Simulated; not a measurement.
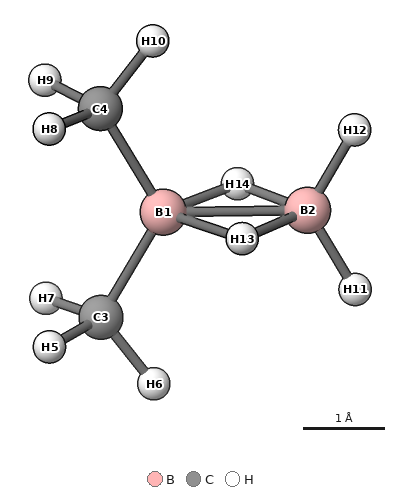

Fig. 1: The input geometry (ball-and-stick view, seen at a tilt; atoms are numbered from 1 in the order of the input).

**C2H10B2: single-point calculation**

C2H10B2, computed with RKS HSE06 (plane-wave form)-D4/def2-TZVP.

The geometry comes from this level: PBE0-D4/def2-SVP.

Input file:
```yaml
crystal:
  periodic: [false, false, false]
  atoms:
    - {symbol: B, position_ang: [0.042633, -0.037170, 0.030066]}
    - {symbol: B, position_ang: [-1.152693, 0.996098, -0.813390]}
    - {symbol: C, position_ang: [-0.233981, -0.484773, 1.521906]}
    - {symbol: C, position_ang: [1.355541, -0.484741, -0.730466]}
    - {symbol: H, position_ang: [-0.238175, -1.585413, 1.592379]}
    - {symbol: H, position_ang: [-1.181981, -0.112167, 1.935717]}
    - {symbol: H, position_ang: [0.584090, -0.141612, 2.177277]}
    - {symbol: H, position_ang: [1.416907, -1.585468, -0.763430]}
    - {symbol: H, position_ang: [2.247434, -0.147331, -0.176275]}
    - {symbol: H, position_ang: [1.430417, -0.107506, -1.760449]}
    - {symbol: H, position_ang: [-2.151505, 1.333858, -0.228438]}
    - {symbol: H, position_ang: [-0.936082, 1.334592, -1.950218]}
    - {symbol: H, position_ang: [-1.057873, -0.298016, -0.746990]}
    - {symbol: H, position_ang: [-0.124732, 1.319659, -0.087701]}
basis:
  gaussian: {orbitals: def2-TZVP, initial_orbitals: start.molden}
hamiltonian: {xc: hse06, dispersion: d4}
scf: {omitted_lower_state_checks: [starts]}
output: {orbitals: {seedname: orbitals}}
```

Machine: 2 threads of Arm Neoverse V1, 23 GiB of memory available, shared host.

Launch command:
```bash
dft run in.yaml --threads 2 --pin off --events-out ev --progress --plain --max-ram 4352MiB
```

Output:
```
Functional definition: HSE06
  name "HSE06"
  cite "Heyd, Scuseria & Ernzerhof, J. Chem. Phys. 118, 8207 (2003) doi:10.1063/1.1564060"
  cite "Krukau, Vydrov, Izmaylov & Scuseria, J. Chem. Phys. 125, 224106 (2006) doi:10.1063/1.2404663"
  cite "Heyd & Scuseria, J. Chem. Phys. 120, 7274 (2004) doi:10.1063/1.1668634"
  cite "Ernzerhof & Perdew, J. Chem. Phys. 109, 3313 (1998) doi:10.1063/1.476928"
  cite "Perdew, Burke & Ernzerhof, Phys. Rev. Lett. 77, 3865 (1996) doi:10.1103/PhysRevLett.77.3865"
  parent pbe
  parameter a = 0.25
  parameter omega = 0.11/bohr
  # The whole range is PBE's own exchange, as in plane waves. The composition of these papers is wPBEh.
  exchange = pbe_x - a*pbe_x_sr(omega) + a*exact_x_sr(omega)
  correlation = pbe_c
these checks for a lower state are left out or cut short: starts
1138 factors; their error is unknown
100 factors; integrals over basis functions are off by at most 4.3e-7 eV
mean field evaluation 1: about -3586.0965 eV, gradient 4.1e-1 eV
mean field evaluation 2: about -3586.0968 eV, gradient 2.7e-4 eV
mean field evaluation 4: about -3586.0862 eV, gradient 1.5e-4 eV
mean field -3586.08620159 eV, -131.7862371718 hartree, gradient 9.7e-6 eV, S^2 0.000000; 0 other end points of the search recorded, 0 dependent functions left out
reference -3586.08624879 eV, -131.7862389065 hartree; 16, 16 occupied and 168, 168 virtual orbitals, 1138 factors
Total energy: -3586.25840142 eV, -131.7925653989 hartree
Checks for a lower state left out: starts
```

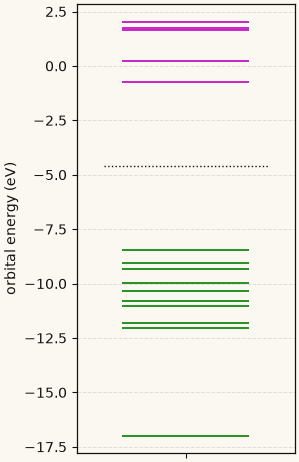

Fig. 2: Orbital energies near the frontier; the dotted line parts filled from empty levels, and levels within 0.02 eV of each other stand side by side. Highest filled −8.46 eV, lowest empty −0.72 eV, 7.74 eV apart.

Results in brief:

| quantity | value |
| --- | --- |
| outcome | converged |
| total energy | −3586.2584 eV |
| mean-field energy | −3586.0862 eV |
| dispersion energy | −0.1722 eV |
| SCF solution under orbital rotations | stable |
| HOMO | −8.46 eV |
| LUMO | −0.72 eV |
| wall time | 3.1 s (CPU time 6 s) |
| peak memory | 0.34 GiB |
